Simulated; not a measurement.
# Geometry relaxation, with input and output: ScF₃ (part 1 of 3)

- system: ScF₃ (slab, 12 atoms in the cell)
- method: DFT PBE, scalar-relativistic, plane waves, PAW, no spin polarisation

The structure derives from an entry of the Crystallography Open Database. The input holds or restrains some coordinates. Forces given for the steps count only the free coordinates. It belongs to a series of runs on one base structure; here: clean surface, atoms relaxed.

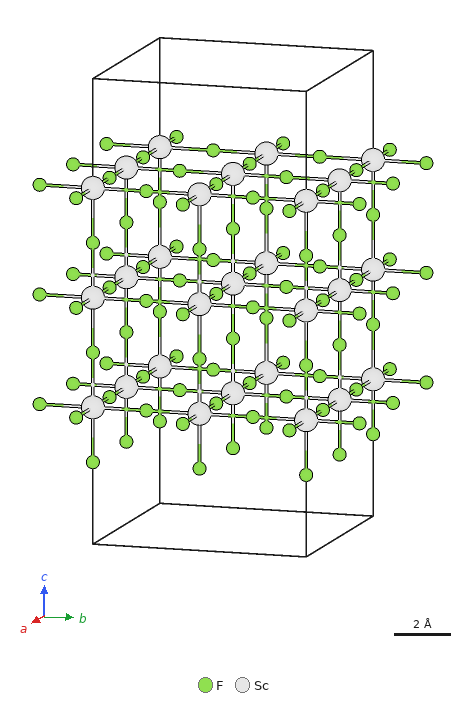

Fig. 1: The starting structure (ball-and-stick view of the 2 × 2 repeat of the cell, with the vacuum cut short, seen slightly off an axis; bonded neighbours outside the cell are drawn too). An atom can appear more than once, as a periodic image.

### Input
```yaml
crystal:
  lattice:
    - [4.01245, 0.0, 0.0]
    - [0.0, 4.01245, 0.0]
    - [0.0, 0.0, 28.0311247685]
  atoms:
    - { symbol: F, position: [0.0, 0.0, 0.3210716685] }
    - { symbol: Sc, position: [0.0, 0.0, 0.3926429991] }
    - { symbol: F, position: [0.5, 0.0, 0.3926429991] }
    - { symbol: F, position: [0.0, 0.5, 0.3926429991] }
    - { symbol: F, position: [0.0, 0.0, 0.4642143297] }
    - { symbol: Sc, position: [0.0, 0.0, 0.5357856703] }
    - { symbol: F, position: [0.5, 0.0, 0.5357856703] }
    - { symbol: F, position: [0.0, 0.5, 0.5357856703] }
    - { symbol: F, position: [0.0, 0.0, 0.6073570009] }
    - { symbol: Sc, position: [0.0, 0.0, 0.6789283315] }
    - { symbol: F, position: [0.5, 0.0, 0.6789283315] }
    - { symbol: F, position: [0.0, 0.5, 0.6789283315] }
basis:
  ecutwfc: 420
  fft_grid_basis: typed
kpoints:
  mp_grid: { grid: [7, 7, 1] }
hamiltonian:
  xc: pbe
scf:
  occupations: { method: gaussian, width: 0.05 }
output:
  forces: true
  eigenvalues: true
efield:
  axis: 3
  dipole_correction: true
  ramp_width: 0.04
relax:
  adjacent_minimum: "off"
  f_tol: 0.04
  max_steps: 40
  constraints: [{ sites: [0, 1, 2, 3, 4] }]
```

Hardware: 1 thread of Arm Neoverse V2, 24 GiB of memory available, shared host.

Launch command:
```bash
dft run input.yaml --threads 1 --pin off --max-ram 2211MiB --backend cpu --events-out ev --progress --plain --runs-dir out
```

### The program's output
```
Engine: dft, aarch64-unknown-linux-gnu
Pseudopotentials: kind: paw
Pseudopotential: F, paw, valence charge 7, recommended cutoff 420 eV (normal), F.paw
Pseudopotential: Sc, paw, valence charge 11, recommended cutoff 420 eV (normal), Sc.paw
Functional definition: PBE
  parameter kappa = 0.804
  parameter beta = 0.06672455060314922
  exchange = pbe_x(kappa = kappa, mu = beta*pi^2/3)
  correlation = pbe_c(beta = beta)
Crystal: 12 atoms, lattice volume = 451.294 Å³
Basis set: ecut = 420 eV, 8797 PW (Γ), exchange–correlation on 54×54×384 points (8 copies of the dense FFT grid, shifted against one another)
Bands: 60, of which v1, the nominal top of the filled ones, is band 48 counted from 1 (47 counted from 0)
Symmetry: 8 space group operations
Space group: P4mm (ITA 99), of the structure as read, at distance tolerance 7.7e-5 Å
k-points: 10 of 49
Non-local potential: F, projectors of the file, l = 0: 2, l = 1: 2, l = 2: 1
Non-local potential: Sc, projectors of the file, l = 0: 3, l = 1: 2, l = 2: 3, l = 3: 1
PAW form: soft (Blöchl's): semilocal exchange-correlation on the pseudo side does not see the compensation charge
PAW one-centre angular grid: F, 110 points (default); XC on 64 Gauss nodes
PAW one-centre angular grid: Sc, 590 points (default); XC on 64 Gauss nodes
Initial density: superposition of atomic densities (neutral atoms: chi_scale 0, normalization atom), corrected by the library's trained network
Initial wavefunctions: pseudopotential atomic-orbital guess
Functional: x = pbe(κ = 0.804, μ = 0.2195149727645171), c = pbe(β = 0.06672455060314922)
SCF iter   1: F=—  HF=-13701.443965 eV  |F-HF|=—  |Δ(HF+E_count)|=         —  Δρ=1.28e-2  dr2=4.87e0  ethr=1.77e-3  p=0.724 e·Å  D=2.90e-1 V/Å  ΔV_dip=-8.13 eV  dr2_dipole=3.12e0  V_vac-E_F(+/−)=2.71/10.84 eV  ⟨swp⟩=6.3  Hψ=2433  notcnv=0  defer=7
efield: sawtooth ramp at fractional position 0.9800 (placed from the atoms, in the widest stretch of the axis that holds none; the zero of the levels goes with the place), width 0.0400; the density the first Hamiltonian is built on has a dipole p = 0.724 e·Å; the dipole correction subtracts the counter field D = 2.90e-1 V/Å, which shifts the + side's vacuum level by -8.13 eV against the − side's; the planar-averaged density in the ramp window peaks in size at 3.5e-6 e/Å³
preconditioner: auto → LDOS  [insulator: Δε(μ)=0.172 eV  Ē_g=10.409 eV  σ=0.050 eV  W_gap=0.97  n_scr=70 (ndim 8)  ℏωp=14.2 eV  f_vac=0.624  D(μ)=0.20/eV (n_scr^D=2)  ε∞_Penn≈2.9  β→1.0]
SCF iter   2: F=—  HF=-13702.291712 eV  |F-HF|=—  |Δ(HF+E_count)|=   8.48e-1  Δρ=1.20e-1  dr2=3.69e2  ethr=1.77e-3  p=0.813 e·Å  D=3.26e-1 V/Å  ΔV_dip=-9.13 eV  dr2_dipole=2.04e2  V_vac-E_F(+/−)=1.85/10.99 eV  ⟨swp⟩=1.6  Hψ=704  notcnv=0  defer=47  recentre
SCF iter   3: F=—  HF=-13701.431485 eV  |F-HF|=—  |Δ(HF+E_count)|=   8.60e-1  Δρ=1.24e-2  dr2=4.62e0  ethr=1.77e-3  p=0.729 e·Å  D=2.92e-1 V/Å  ΔV_dip=-8.19 eV  dr2_dipole=2.95e0  V_vac-E_F(+/−)=2.66/10.86 eV  ⟨swp⟩=1.6  Hψ=712  notcnv=0  defer=10
SCF iter   4: F=—  HF=-13701.396610 eV  |F-HF|=—  |Δ(HF+E_count)|=   3.49e-2  Δρ=1.14e-2  dr2=3.76e0  ethr=1.77e-3  p=0.742 e·Å  D=2.97e-1 V/Å  ΔV_dip=-8.34 eV  dr2_dipole=2.34e0  V_vac-E_F(+/−)=2.54/10.88 eV  ⟨swp⟩=1.2  Hψ=694  notcnv=0  defer=36
SCF iter   5: F=—  HF=-13701.355907 eV  |F-HF|=—  |Δ(HF+E_count)|=   4.07e-2  Δρ=3.28e-3  dr2=1.70e-1  ethr=1.77e-3  p=0.778 e·Å  D=3.12e-1 V/Å  ΔV_dip=-8.74 eV  dr2_dipole=2.70e-2  V_vac-E_F(+/−)=2.16/10.90 eV  ⟨swp⟩=1.7  Hψ=535  notcnv=0  defer=36
SCF iter   6: F=—  HF=-13701.355011 eV  |F-HF|=—  |Δ(HF+E_count)|=   8.96e-4  Δρ=6.33e-3  dr2=1.03e0  ethr=1.77e-4  p=0.751 e·Å  D=3.01e-1 V/Å  ΔV_dip=-8.45 eV  dr2_dipole=5.25e-1  V_vac-E_F(+/−)=2.45/10.89 eV  ⟨swp⟩=1.9  Hψ=717  notcnv=0  defer=42  recentre
SCF iter   7: F=—  HF=-13701.342386 eV  |F-HF|=—  |Δ(HF+E_count)|=   1.26e-2  Δρ=4.20e-3  dr2=3.95e-1  ethr=1.77e-4  p=0.755 e·Å  D=3.03e-1 V/Å  ΔV_dip=-8.48 eV  dr2_dipole=1.40e-1  V_vac-E_F(+/−)=2.41/10.89 eV  ⟨swp⟩=2.0  Hψ=585  notcnv=0  defer=42
SCF iter   8: F=—  HF=-13701.334479 eV  |F-HF|=—  |Δ(HF+E_count)|=   7.91e-3  Δρ=4.14e-3  dr2=3.96e-1  ethr=1.77e-4  p=0.748 e·Å  D=3.00e-1 V/Å  ΔV_dip=-8.41 eV  dr2_dipole=1.64e-1  V_vac-E_F(+/−)=2.48/10.90 eV  ⟨swp⟩=2.0  Hψ=595  notcnv=0  defer=42
SCF iter   9: F=—  HF=-13701.327588 eV  |F-HF|=—  |Δ(HF+E_count)|=   6.89e-3  Δρ=2.58e-3  dr2=1.21e-1  ethr=1.77e-4  p=0.748 e·Å  D=3.00e-1 V/Å  ΔV_dip=-8.41 eV  dr2_dipole=1.95e-2  V_vac-E_F(+/−)=2.49/10.90 eV  ⟨swp⟩=1.8  Hψ=562  notcnv=0  defer=42
SCF iter  10: F=—  HF=-13701.322151 eV  |F-HF|=—  |Δ(HF+E_count)|=   5.44e-3  Δρ=1.89e-3  dr2=8.04e-2  ethr=1.27e-4  p=0.750 e·Å  D=3.01e-1 V/Å  ΔV_dip=-8.43 eV  dr2_dipole=5.73e-2  V_vac-E_F(+/−)=2.48/10.91 eV  ⟨swp⟩=2.0  Hψ=591  notcnv=0  defer=42
SCF iter  11: F=—  HF=-13701.317978 eV  |F-HF|=—  |Δ(HF+E_count)|=   4.17e-3  Δρ=1.74e-3  dr2=6.90e-2  ethr=8.38e-5  p=0.741 e·Å  D=2.97e-1 V/Å  ΔV_dip=-8.33 eV  dr2_dipole=5.33e-2  V_vac-E_F(+/−)=2.58/10.91 eV  ⟨swp⟩=2.1  Hψ=745  notcnv=0  defer=49
SCF iter  12: F=—  HF=-13701.317484 eV  |F-HF|=—  |Δ(HF+E_count)|=   4.94e-4  Δρ=6.66e-4  dr2=2.97e-3  ethr=7.19e-5  p=0.726 e·Å  D=2.91e-1 V/Å  ΔV_dip=-8.16 eV  dr2_dipole=4.64e-6  V_vac-E_F(+/−)=2.75/10.91 eV  ⟨swp⟩=2.0  Hψ=608  notcnv=0  defer=49
SCF iter  13: F=—  HF=-13701.317326 eV  |F-HF|=—  |Δ(HF+E_count)|=   1.59e-4  Δρ=7.42e-4  dr2=8.07e-3  ethr=3.09e-6  p=0.729 e·Å  D=2.92e-1 V/Å  ΔV_dip=-8.20 eV  dr2_dipole=2.32e-3  V_vac-E_F(+/−)=2.71/10.91 eV  ⟨swp⟩=2.0  Hψ=704  notcnv=0  defer=49
SCF iter  14: F=—  HF=-13701.317195 eV  |F-HF|=—  |Δ(HF+E_count)|=   1.30e-4  Δρ=3.95e-4  dr2=1.47e-3  ethr=3.09e-6  p=0.727 e·Å  D=2.92e-1 V/Å  ΔV_dip=-8.17 eV  dr2_dipole=2.84e-6  V_vac-E_F(+/−)=2.73/10.91 eV  ⟨swp⟩=1.4  Hψ=555  notcnv=0  defer=49
SCF iter  15: F=—  HF=-13701.317075 eV  |F-HF|=—  |Δ(HF+E_count)|=   1.20e-4  Δρ=3.43e-4  dr2=9.95e-4  ethr=1.53e-6  p=0.725 e·Å  D=2.91e-1 V/Å  ΔV_dip=-8.15 eV  dr2_dipole=2.78e-4  V_vac-E_F(+/−)=2.76/10.91 eV  ⟨swp⟩=1.4  Hψ=560  notcnv=0  defer=49
SCF iter  16: F=—  HF=-13701.317127 eV  |F-HF|=—  |Δ(HF+E_count)|=   5.18e-5  Δρ=2.63e-4  dr2=3.67e-4  ethr=1.04e-6  p=0.725 e·Å  D=2.91e-1 V/Å  ΔV_dip=-8.15 eV  dr2_dipole=2.07e-5  V_vac-E_F(+/−)=2.76/10.91 eV  ⟨swp⟩=1.4  Hψ=563  notcnv=0  defer=49
SCF iter  17: F=—  HF=-13701.317147 eV  |F-HF|=—  |Δ(HF+E_count)|=   1.94e-5  Δρ=2.00e-4  dr2=2.57e-4  ethr=3.82e-7  p=0.724 e·Å  D=2.90e-1 V/Å  ΔV_dip=-8.13 eV  dr2_dipole=4.91e-5  V_vac-E_F(+/−)=2.77/10.91 eV  ⟨swp⟩=1.9  Hψ=604  notcnv=0  defer=49
SCF iter  18: F=—  HF=-13701.317147 eV  |F-HF|=—  |Δ(HF+E_count)|=   4.41e-7  Δρ=2.13e-4  dr2=5.19e-4  ethr=2.68e-7  p=0.723 e·Å  D=2.90e-1 V/Å  ΔV_dip=-8.13 eV  dr2_dipole=2.92e-4  V_vac-E_F(+/−)=2.78/10.91 eV  ⟨swp⟩=2.0  Hψ=620  notcnv=0  defer=49  recentre
SCF iter  19: F=-13701.317170 eV  HF=-13701.317140 eV  |F-HF|=3.03e-5  |Δ(HF+E_count)|=   7.23e-6  Δρ=7.54e-5  dr2=2.86e-5  ethr=4.17e-8  p=0.724 e·Å  D=2.90e-1 V/Å  ΔV_dip=-8.14 eV  dr2_dipole=2.53e-6  V_vac-E_F(+/−)=2.77/10.91 eV  ⟨swp⟩=13.8  Hψ=2721  notcnv=0
SCF 1 converged in 19 iterations: F = -13701.317170 eV  dr2 = 2.86e-5
  greatest PAW one-centre occupation: 0.998 electrons in one spin orbital (limit 2), on the Sc atom at site 5 (counted from 0), in its partial waves of l = 0
relax step   1: F+E_penalty+E_count = -13701.31717008 eV  Δ(F+E_penalty+E_count) = +0.000e0 eV  max|allowed force component| = 2.883e0 eV/Å  Δτ_max = 0.0000 Å  (19 SCF iters, dr2 threshold 4.00e-5 eV, accepted)
Initial density: handed on by an earlier stage of this run
Initial wavefunctions: those handed on with the density
iter 1 solved again at ethr=1.58e-3 eV; its pass at ethr=3.10e-3 eV (dr2=1.52e0 eV) is discarded
```

Run time: the PBE relaxation behind this (12 atoms in its input) took 4.9 min of wall time on one thread of Arm Neoverse V2. The machine was shared, so the time is rough. The program was a development build.
